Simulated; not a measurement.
Zr: single-point calculation

Zr (1 atom in the cell), computed with DFT PBE, scalar-relativistic, plane waves, PAW, no spin polarisation.

The structure derives from an entry of the Crystallography Open Database.

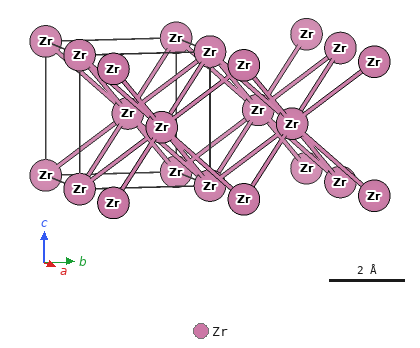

*The structure (ball-and-stick view of the cell 2 times as large as that of the calculation, set on its symmetry axes, repeated 2 × 2 × 1, seen slightly off an axis).*

Near neighbours in the crystal (not all of them lie inside the picture): Zr has 8 Zr at 3.15 Å.

## Input
```yaml
crystal:
  lattice:
    - [-1.8185076121, 1.8185076121, 1.8185076121]
    - [1.8185076121, -1.8185076121, 1.8185076121]
    - [1.8185076121, 1.8185076121, -1.8185076121]
  atoms:
    - { symbol: Zr, position: [0.0, 0.0, 0.0] }
basis:
  ecutwfc: 420
kpoints:
  mp_grid: { grid: [20, 20, 20] }
hamiltonian:
  xc: pbe
scf:
  occupations: { method: gaussian, width: 0.15 }
output:
  forces: true
  stress: true
  eigenvalues: true
```

Machine: 1 thread of Arm Neoverse V2, 24 GiB of memory available, shared host.

Launch command:
```bash
dft run input.yaml --threads 1 --pin off --max-ram 2048MiB --backend cpu --events-out ev --progress --plain --runs-dir out
```

## Output
```
Engine: dft, aarch64-unknown-linux-gnu
Pseudopotentials: kind: paw
Pseudopotential: Zr, paw, valence charge 12, recommended cutoff 420 eV (normal), Zr.paw
Functional definition: PBE
  parameter kappa = 0.804
  parameter beta = 0.06672455060314922
  exchange = pbe_x(kappa = kappa, mu = beta*pi^2/3)
  correlation = pbe_c(beta = beta)
Crystal: 1 atoms, lattice volume = 24.055 Å³
Basis set: ecut = 420 eV, 459 PW (Γ), exchange–correlation on 48×48×48 points (8 copies of the dense FFT grid, shifted against one another)
Bands: 10, of which v1, the nominal top of the filled ones, is band 6 counted from 1 (5 counted from 0)
Symmetry: 48 space group operations
Space group: Im-3m (ITA 229), of the structure as read, at distance tolerance 2.9e-5 Å
k-points: 256 of 8000
Non-local potential: Zr, projectors of the file, l = 0: 3, l = 1: 2, l = 2: 2, l = 3: 2
PAW form: soft (Blöchl's): semilocal exchange-correlation on the pseudo side does not see the compensation charge
PAW one-centre angular grid: Zr, 590 points (default); XC on 64 Gauss nodes
Initial density: superposition of atomic densities (neutral atoms: chi_scale 0, normalization atom), corrected by the library's trained network
Initial wavefunctions: pseudopotential atomic-orbital guess
Functional: x = pbe(κ = 0.804, μ = 0.2195149727645171), c = pbe(β = 0.06672455060314922)
SCF iter   1: F=—  HF=-4183.746546 eV  |F-HF|=—  |Δ(HF+E_count)|=         —  Δρ=2.40e-3  dr2=1.18e-3  ethr=1.77e-3  ⟨swp⟩=5.0  Hψ=14352  notcnv=0
preconditioner: auto → none  [metal: Δε(μ)=0.004 eV  Ē_g=4.746 eV  σ=0.150 eV  W_gap=0.01  n_scr=0 (ndim 8)  ℏωp=15.1 eV  f_vac=0.000  D(μ)=1.94/eV (n_scr^D=18)]
SCF iter   2: F=—  HF=-4183.745839 eV  |F-HF|=—  |Δ(HF+E_count)|=   7.07e-4  Δρ=8.62e-4  dr2=9.16e-5  ethr=9.84e-6  ⟨swp⟩=1.6  Hψ=4868  notcnv=0
SCF iter   3: F=—  HF=-4183.745861 eV  |F-HF|=—  |Δ(HF+E_count)|=   2.20e-5  Δρ=2.64e-4  dr2=8.48e-6  ethr=7.64e-7  ⟨swp⟩=1.0  Hψ=2546  notcnv=0
iter 4 did not close the SCF: its close was put off for the readings that it lacked (scf_convergence_deferred on its scf_iter line)
SCF iter   4: F=-4183.745865 eV  HF=-4183.745865 eV  |F-HF|=3.46e-8  |Δ(HF+E_count)|=   3.56e-6  Δρ=1.88e-5  dr2=3.08e-8  ethr=7.07e-8  ⟨swp⟩=1.9  Hψ=2928  notcnv=0
iter 5 did not close the SCF: its close was put off for the readings that it lacked (scf_convergence_deferred on its scf_iter line)
SCF iter   5: F=-4183.745865 eV  HF=-4183.745865 eV  |F-HF|=9.19e-11  |Δ(HF+E_count)|=   4.31e-8  Δρ=3.07e-6  dr2=1.04e-9  ethr=2.57e-10  ⟨swp⟩=2.2  Hψ=4119  notcnv=0
SCF iter   6: F=-4183.745865 eV  HF=-4183.745865 eV  |F-HF|=0.00e0  |Δ(HF+E_count)|=  3.82e-11  Δρ=1.70e-7  dr2=2.14e-12  ethr=8.69e-12  ⟨swp⟩=1.8  Hψ=7085  notcnv=0
SCF 1 converged in 6 iterations: F = -4183.745865 eV  dr2 = 2.14e-12
  greatest PAW one-centre occupation: 0.996 electrons in one spin orbital (limit 2), on the Zr atom at site 0 (counted from 0), in its partial waves of l = 0
SCF converged after 6 iterations
Free energy (F): -4183.745865 eV
Harris-Foulkes:  -4183.745865 eV  (|F-HF|=0.00e0)
Internal energy: -4183.723960 eV  (E = F + TS)
E sigma→0 (E₀):  -4183.734913 eV
Entropy (-TS):   -0.021904 eV (-21.904 meV/atom)
Fermi energy:    13.201909 eV
--- Per-component energies (eV) ---
  E_band       = -102.938749
  E_kinetic    = 331.832872
  E_local      = -642.598518  (includes V_loc(G=0)·N_el)
  E_nonlocal   = 80.749154
  E_hartree    = 198.879888
  E_xc         = -161.024768
  E_vxc        = -190.092409  (∫ρ·V_xc dr)
  E_paw        = -2954.155808  (= ΣΔE_a)
  E_vpaw       = -80.589618  (= ΣTr[D̂ρ^β])
  E_aug_tail   = 0.000025  (compensation charges beyond the density's cutoff)
  E_ewald      = -1037.406806
  E_smearing   = -0.021904  (= −TS)
  E_closure    = -0.000000  (closes the sum)
  Σ components = -4183.745865   (vs F -4183.745865, Δ=0.00e0)
--- Forces (eV/Å), atoms counted from 1 ---
  atom   1  Zr     0.00000000     0.00000000    -0.00000000
  max |Σ_I F_I| component: 3.60e-32 eV/Å
--- Stress (GPa, compression-positive) ---
       -4.223607      -0.000000       0.000000
        0.000000      -4.223607      -0.000000
       -0.000000       0.000000      -4.223607
  P = ⅓ Tr σ = -4.2236 GPa (-42.236 kbar)
--- Band table (eV; the first three rows and the last of 256) ---
  k-point 0: bands = ["-35.3472", "-12.9092", "-12.9092", "-12.9092", "7.8976", "14.3070", "14.3070", "14.3070", "16.6898", "16.6898"]
  k-point 1: bands = ["-35.3440", "-12.9320", "-12.9162", "-12.9094", "7.9801", "14.2520", "14.2903", "14.3860", "16.6022", "16.6892"]
  k-point 2: bands = ["-35.3347", "-12.9974", "-12.9365", "-12.9098", "8.2212", "14.0979", "14.2238", "14.6210", "16.4038", "16.6912"]
  k-point 255: bands = ["-35.1204", "-13.5098", "-13.5098", "-13.5098", "10.8040", "10.8040", "18.6248", "18.6248", "18.6248", "20.3610"]
```

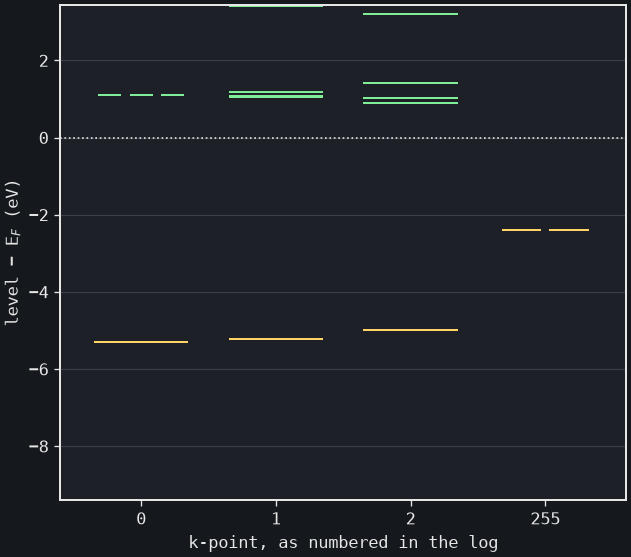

*Kohn–Sham levels near the Fermi level (dotted) at the few k-points that the log prints; levels within 0.02 eV of each other stand side by side.*

The system is metallic on the full mesh.

## Results in brief

```json
{"quantity": "outcome", "value": "converged"}
{"quantity": "space group (tolerance 0.01 Å)", "value": "Im-3m (229)"}
{"quantity": "electrons treated", "value": "12"}
{"quantity": "free energy", "value": "−4183.7459 eV"}
{"quantity": "Fermi energy", "value": "13.202 eV"}
{"quantity": "gap on the k-point mesh", "value": "none (metallic)"}
{"quantity": "pressure", "value": "−4.22 GPa"}
{"quantity": "largest force (length of the vector)", "value": "under 0.001 eV/Å"}
{"quantity": "wall time", "value": "2.8 s"}
{"quantity": "peak memory", "value": "0.33 GiB"}
```
